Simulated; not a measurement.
# Al_i (4-fold void) (+1) in a 54-atom cell of AlN (F-43m), part 2 of 2

How does the lattice of AlN (F-43m) respond to Al_i (4-fold void) at charge +1, and which states lie at the filling edge? The model is a cell of 54 host atoms with 1 Al put in.

Plane-wave PAW DFT, r2SCAN and PBEsol; relaxation and single points of a defect supercell at fixed charge in a uniform background.

So far: The structure; Relaxation, r2SCAN.

**3. Single point**

Level of this step: plane-wave PAW DFT, r2SCAN; single point of a charged defect supercell on the structure relaxed with r2SCAN; PAW set soft_1.

Defect states can disperse in a cell of this size, so the energy is taken again at a 2×2×2 shifted mesh, on the relaxed structure. This run also reports how far each state near the gap is spread.

The sampling is now a 2×2×2 shifted mesh.

qp1.point/input.yaml

```yaml
crystal:
  checkpoint: "../qp1.relax.run"
  host: checkpoint
total_charge: 1
basis:
  ecutwfc: 500
  xc_grid: 2
hamiltonian:
  xc: r2scan
  pseudopotentials: { kind: paw, paw: { folder: soft_1 } }
kpoints:
  mp_grid: { grid: [2, 2, 2], shift: [0.5, 0.5, 0.5] }
scf:
  occupations: { method: fermi_dirac, width: 0.01 }
  max_iter: 100
output:
  forces: true
  eigenvalues: true
  charged_corrections:
    epsilon: 4.64
    static_epsilon: 8.51
    defect_position: [0.25, 0.916667, 0.25]
  eigenstates: { localisation: true }
  populations: true
  band_densities: [{ bands: [v1, v1] }, { bands: [c1, c1] }]
  write_density: true
  write_potential: true
  volumetric_format: npy
checkpoint:
  read: "../qp1.relax.run"
  write: "../qp1.point.run"
  compress: false
  write_wavefunctions: false
  write_every: 100000
```

Command:

```console
$ dft run input.yaml --threads 4 --pin off --max-ram 7536MiB --backend cpu --events-out ev --progress --plain --runs-dir out
```

Numbers of over 12 decimals in the logs are rounded to 6 here.

The program printed:

```text
[...]
crystal.checkpoint: the structure is that of <dir>, a `relax` run, at its step 19: its result, under r2scan at a charge of 1 e; 55 atoms read, 0 with a starting moment; crystal.structure_sha256 for this input is
[...]
Crystal: 55 atoms, lattice volume = 563.102 Å³
Basis set: ecut = 500 eV, 14331 PW (Γ), exchange–correlation on 144×144×144 points (8 copies of the dense FFT grid, shifted against one another)
Bands: 164, of which v1, the nominal top of the filled ones, is band 109 counted from 1 (108 counted from 0)
Symmetry: 1 space group operations
[...]
k-points: 4 of 8 (time reversal used)
[...]
Stability of the state it starts from, as read at its close in the unpolarized treatment: not read negative (Ritz values of 1 − χ₀K, real part plus size of imaginary part, from 1.0 to 1.7, by its mixing steps under no symmetry)
[...]
SCF iter   7: F=-25607.259088 eV  HF=-25607.259088 eV  |F-HF|=1.09e-8  |Δ(HF+E_count)|=   6.15e-8  Δρ=2.28e-6  dr2=2.96e-8  dr2_τ=3.93e-9  ethr=4.59e-11  ⟨swp⟩=16.5  Hψ=4689  notcnv=0
SCF 1 converged in 7 iterations: F = -25607.259088 eV  dr2 = 2.96e-8
[...]
SCF converged after 7 iterations
Free energy (F): -25607.259088 eV
[...]
Internal energy: -25607.259088 eV  (E = F + TS)
E sigma→0 (E₀):  -25607.259088 eV
Fermi energy:    10.621402 eV
[...]
--- Forces (eV/Å), atoms counted from 1 ---
  atom   1  Al     0.05706724     0.04627269     0.03889131
  atom   2  N      0.00939578    -0.13871524    -0.10354626
  atom   3  Al     0.01169398     0.00440757     0.01698713
  atom   4  N     -0.01287915    -0.04936565     0.08333782
  [... 11 atoms left out ...]
  atom  16  N     -0.09286978    -0.08969229    -0.10036848
  [... 3 atoms left out ...]
  atom  20  N      0.16253704     0.16329793     0.16551457
  atom  21  Al     0.08385348     0.08453371    -0.01960791
  [... 10 atoms left out ...]
  atom  32  N     -0.14121872     0.00971647    -0.10700157
  atom  33  Al     0.00342133     0.00666271     0.01777089
  atom  34  N     -0.05469807    -0.01628253     0.08042681
  [... 20 atoms left out ...]
  atom  55  Al     0.06653553     0.06828962    -0.09060375
  max |Σ_I F_I| component: 1.31e-2 eV/Å
--- Charged-cell corrections in eV (Makov–Payne, q = +1.000 e, ε = 4.640 of the electrons, 8.510 with the ions) ---
[...]
E_corr1          = +0.542727  (monopole, q²α_M/2εL)
  F Makov-Payne    = n/a  (the rows are of the electrons' constant alone; dft place-levels tells what screens the charge)
[...]
--- Band table (eV) ---
[...]
[... further k-points left out ...]
--- Löwdin populations: 55 sites ---
  site symbol       q [e]
     0     Al      1.8834
     1      N      5.9809
     2     Al      1.9242
     3      N      6.0312
  [... 11 atoms left out ...]
    15      N      6.0262
  [... 3 atoms left out ...]
    19      N      6.0214
    20     Al      2.0299
  [... 10 atoms left out ...]
    31      N      5.9811
    32     Al      1.9244
    33      N      6.0315
  [... 20 atoms left out ...]
    54     Al      2.3790
  spilling = 0.008468 (of n_electrons = 218.000000)
--- Band densities, each state counted as filled ---
  window                                       electrons  max residual (eV)  cut levels
  bands: [v1, v1]                               2.000000             2.8e-9           0
  bands: [c1, c1]                               2.000000             4.4e-4           0
```

Wall time 38 s (4 threads of Arm Neoverse V2, shared host); peak memory 2.5 GiB; 2.3 min of CPU time.

Reading the cycles: dr2 is the Hartree energy of the density residual (eV), the measure of convergence; HF is the Harris–Foulkes estimate of the energy, which meets the free energy F at convergence.

Under r2SCAN at a 2×2×2 shifted mesh the largest force component on this structure is 0.17 eV/Å, so it isn't at rest in these settings.

From eigenstates.tsv, first k-point; energies on the run's zero. The participation number counts the atoms that a state is spread over, of 55; bands count from 0.

```
spin  band  energy (eV)  occupation  participation  largest share on  share
both   103        6.644        2.00           27.6               N18   0.08
both   104        6.744        2.00           26.0               N48   0.07
both   105        6.804        2.00           23.4               N48   0.09
both   106        6.903        2.00           20.3               N30   0.10
both   107        7.058        2.00           14.6               N20   0.14
both   108        9.762        2.00            9.1              Al55   0.25
both   109       11.579        0.00           26.1              Al21   0.12
both   110       11.989        0.00           44.6              Al21   0.06
both   111       12.115        0.00           49.9               Al3   0.03
both   112       12.118        0.00           40.2              Al19   0.08
both   113       12.475        0.00           41.9              Al21   0.07
```

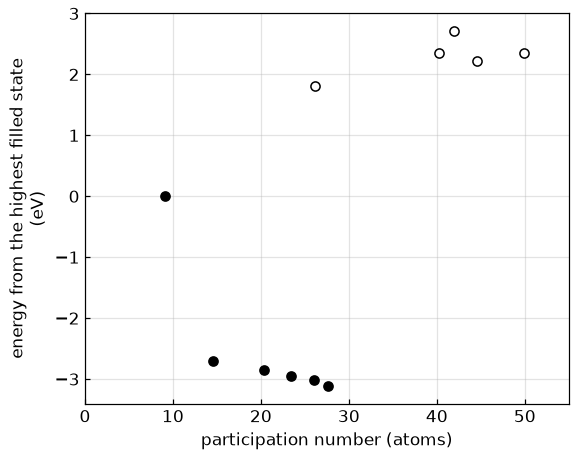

States next to the filling edge at the first k-point: energy against spread. Filled marks are occupied, open marks empty.

Under r2SCAN at the first k-point of a 2×2×2 shifted mesh, the highest filled state is spread over 9 of 55 atoms, and the lowest empty one, 1.82 eV above it, is spread over 26 of 55 atoms.

Valence electrons by atom (Löwdin), nearest atoms first, with the excess over far atoms of the same element, which can also hold differences between inequivalent host sites (the log counts sites from 0):

```
atom  distance from the centre (Å)  electrons  excess
Al55                          0.62      2.379   0.507
Al33                          1.92      1.924   0.052
 Al3                          1.93      1.924   0.052
Al21                          2.02      2.030   0.158
 N32                          2.11      5.981  -0.058
  N2                          2.11      5.981  -0.059
 N16                          2.30      6.026  -0.013
 N20                          2.36      6.021  -0.018
```

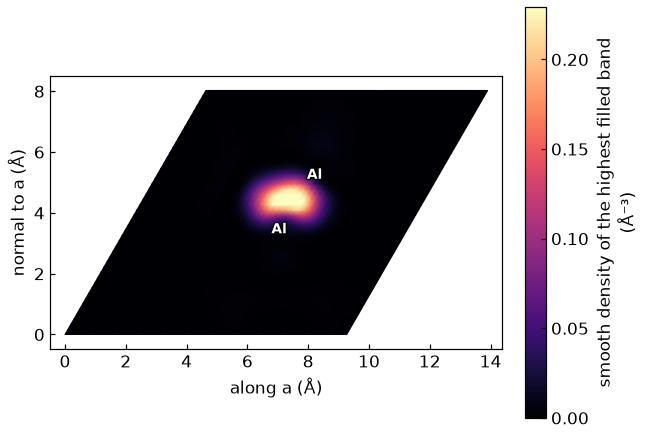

Smooth density of the highest filled band in the ac plane at fractional y = 0.917, through the centre, with atoms of Al within 0.45 Å of it.

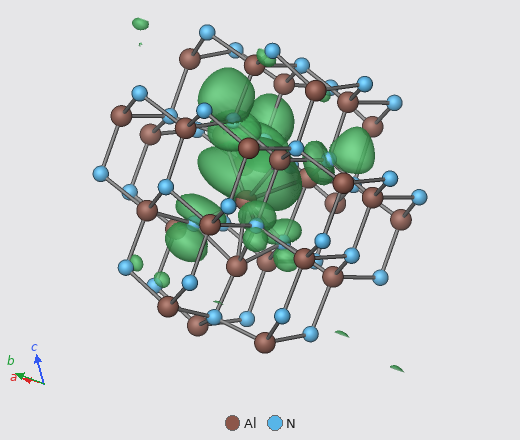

Surface of smooth density of the highest filled band = 0.015 Å⁻³, which holds about 70 % of the integral of its size. Atoms within 5.5 Å of the centre are drawn.

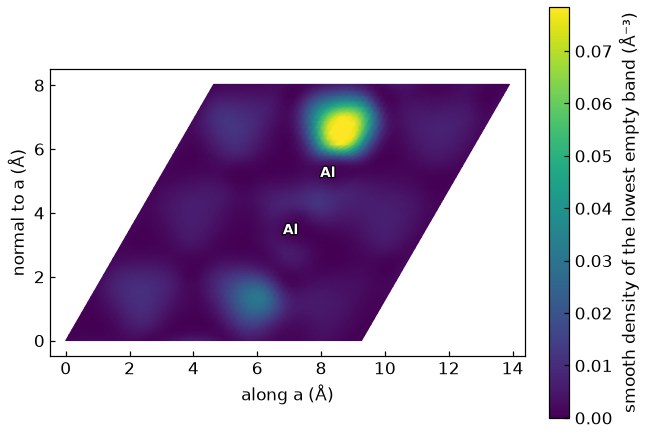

Smooth density of the lowest empty band in the ac plane at fractional y = 0.917, through the centre, with atoms of Al within 0.45 Å of it.

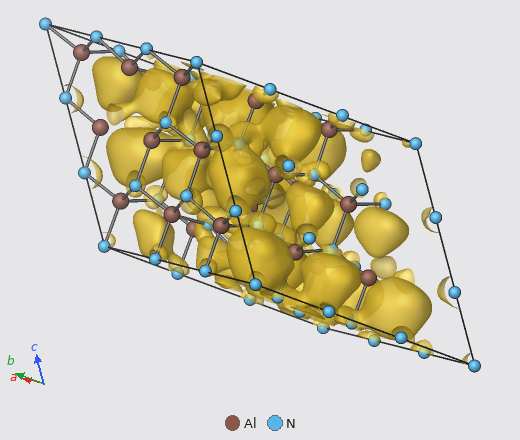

Surface of smooth density of the lowest empty band = 0.0036 Å⁻³, which holds about 70 % of the integral of its size. Bonds to atoms that aren't drawn are left out.

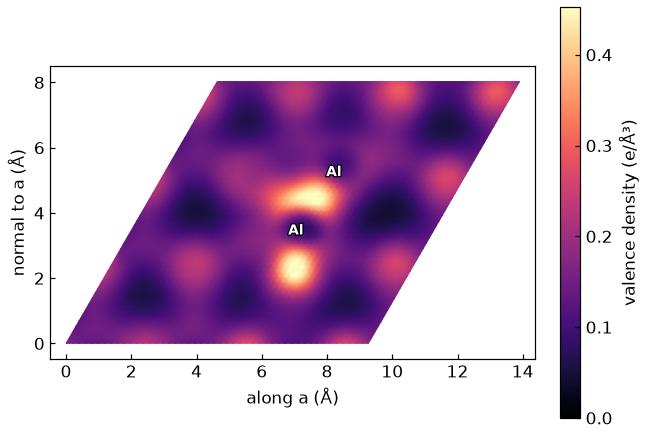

Valence density in the ac plane at fractional y = 0.917, through the centre, with atoms of Al within 0.45 Å of it. It is the smooth field of the valence electrons, not physical close to the nuclei.

**4. Single point on the relaxed structure, PBEsol**

PBEsol on the same structure is run to see how far the result rests on the functional, though not on the errors that semilocal functionals share.

qp1.pbesol/input.yaml

```yaml
crystal:
  checkpoint: "../qp1.relax.run"
  host: checkpoint
total_charge: 1
basis:
  ecutwfc: 420
  xc_grid: 2
hamiltonian:
  xc: pbesol
  pseudopotentials: { kind: paw, paw: { folder: soft_1 }, xc_functional: pbe }
kpoints:
  mp_grid: { grid: [2, 2, 2], shift: [0.5, 0.5, 0.5] }
scf:
  occupations: { method: fermi_dirac, width: 0.01 }
  max_iter: 100
output:
  forces: true
  eigenvalues: true
  charged_corrections:
    epsilon: 4.64
    static_epsilon: 8.51
    defect_position: [0.25, 0.916667, 0.25]
checkpoint:
  write: "../qp1.pbesol.run"
  compress: false
  write_wavefunctions: false
  write_every: 100000
```

The program printed:

```text
[...]
Crystal: 55 atoms, lattice volume = 563.102 Å³
Basis set: ecut = 420 eV, 10969 PW (Γ), exchange–correlation on 128×128×128 points (8 copies of the dense FFT grid, shifted against one another)
Bands: 164, of which v1, the nominal top of the filled ones, is band 109 counted from 1 (108 counted from 0)
Symmetry: 1 space group operations
[...]
k-points: 4 of 8 (time reversal used)
[...]
SCF iter   1: F=—  HF=-25024.452166 eV  |F-HF|=—  |Δ(HF+E_count)|=         —  Δρ=1.36e-1  dr2=1.29e2  ethr=3.10e-3  ⟨swp⟩=5.2  Hψ=2676  notcnv=0  defer=130
[...]
SCF iter   5: F=—  HF=-24984.043026 eV  |F-HF|=—  |Δ(HF+E_count)|=   2.55e-3  Δρ=4.06e-4  dr2=7.86e-4  ethr=5.56e-6  ⟨swp⟩=2.8  Hψ=1014  notcnv=0  defer=47
[...]
Internal energy: -24984.043423 eV  (E = F + TS)
E sigma→0 (E₀):  -24984.043423 eV
Fermi energy:    10.279573 eV
[...]
--- Forces (eV/Å), atoms counted from 1 ---
  atom   1  Al     0.06728446     0.05390248     0.03109245
  atom   2  N      0.06927658    -0.04925914    -0.13808769
  atom   3  Al     0.09059538    -0.16662461    -0.10955381
  atom   4  N     -0.23795678    -0.13700979     0.12534057
  [... 11 atoms left out ...]
  atom  16  N     -0.09599265    -0.09272811     0.05605508
  [... 3 atoms left out ...]
  atom  20  N      0.18374523     0.18473901     0.22099474
  atom  21  Al     0.31111708     0.31090504     0.10282563
  [... 10 atoms left out ...]
  atom  32  N     -0.05035058     0.07089240    -0.14247856
  atom  33  Al    -0.16750609     0.08594046    -0.10951964
  atom  34  N     -0.14250518    -0.24062068     0.12262977
  [... 20 atoms left out ...]
  atom  55  Al     0.25725068     0.25796545    -0.31419875
  max |Σ_I F_I| component: 2.53e-5 eV/Å
[...]
E_corr1          = +0.542727  (monopole, q²α_M/2εL)
[...]
--- Band table (eV) ---
[...]
[... further k-points left out ...]
[key lines of the parts left out:]
SCF converged after 8 iterations
Free energy (F): -24984.043423 eV
```

The job ended after 16 s (4 threads; peak memory 1.8 GiB).

Under PBEsol at a 2×2×2 shifted mesh the largest force component on this structure is 0.33 eV/Å, so it isn't at rest in these settings. Filled and empty levels lie 0.80 eV apart.

From the caveats of place-levels on the r2SCAN run of this state at a 2×2×2 shifted mesh, each cut to its opening words:

- charge +1: it parts from the run at its places by a charge that spreads by about 2.2 Å along one vector (1.3 Å or more is wide), by its potential at epsilon 4.64, taken [...]
- charge +1: its alignment with the host at atomic sites is doubtful: the mean over the far sites moves by -0.0856 eV from their farther parts to their nearer, more than [...]
- charge +1: the far atoms show a dipole or second moment of the defect's charge, for which the correction takes or leaves out 0.424 eV: further moments aren't read, and [...]
- charge +1: its sublattices stand up to 0.0121 Å off the host's, which by the two runs' forces adds about -0.02 eV to its energy against the host's, and moves the band [...]

**5. What came out**

```json
{
  "charge": "+1",
  "total moment": "none, the run has no spin polarisation",
  "energy gained in the first finished relaxation of this state as set up": "9.45 eV, from the start as set up",
  "largest displacement from the places given at the start (r2SCAN)": "0.70 Å",
  "neighbours of Al55 (r2SCAN)": "N 1.78, N 1.94, N 1.94, Al 2.05, Al 2.21, Al 2.33, Al 2.33 Å",
  "highest filled state at the first k-point": "spread over 9 of 55 atoms",
  "lowest empty state at the first k-point": "1.82 eV above it, spread over 26 of 55 atoms"
}
```

At charge +1 the cell relaxes by 9.45 eV from its start (a figure that depends in part on that start) in its first finished relaxation; after the last one (r2SCAN) atoms stand up to 0.70 Å from the places given at the start; at the first k-point the highest filled state is spread over 9 of 55 atoms and the lowest empty one lies 1.82 eV above it. place-levels (r2SCAN) holds charge +1 at 0 μB, and puts (+2/+1) at 4.35 eV (no change of the lowest state) and (+1/0) at 2.42 eV (no change of the lowest state) above the valence top, with a gap of 3.92 eV. The energy fell by 9.446 eV from the randomly displaced start; against the sites as typed, Al19 ends farthest off, by 0.70 Å, once the mean shift is taken out. Al55 ends 0.62 Å from where it was put, so the defect's name tells the start alone. Under r2SCAN at a 2×2×2 shifted mesh the largest force component on this structure is 0.17 eV/Å, so it isn't at rest in these settings. Against a neutral run at the same places, place-levels reads the difference in charge as wide (2.15 Å where it is widest against the cell, wide from 1.31 Å); the carrier so read can be that of either run. Limits: r2SCAN makes the gap too small and tends to spread out bound carriers; force components of up to 0.17 eV/Å remain in a run at the final settings.

[Logs are printed without paths, hosts, clocks, repeated set-up lines and the standing remarks that a program may print on its own settings, such as how far it seeks lower states.]

[Hosts, paths, dates, database ids (printed as entryN), source tags and the programs' standing remarks are cut or masked in the printed files.]

[A defect's name tells the site on which it was built; relaxed atoms can leave that site.]

[For some hosts the program warned that the k-mesh of the response run may be too coarse for force constants and the static dielectric constant; such warnings are not shown here.]
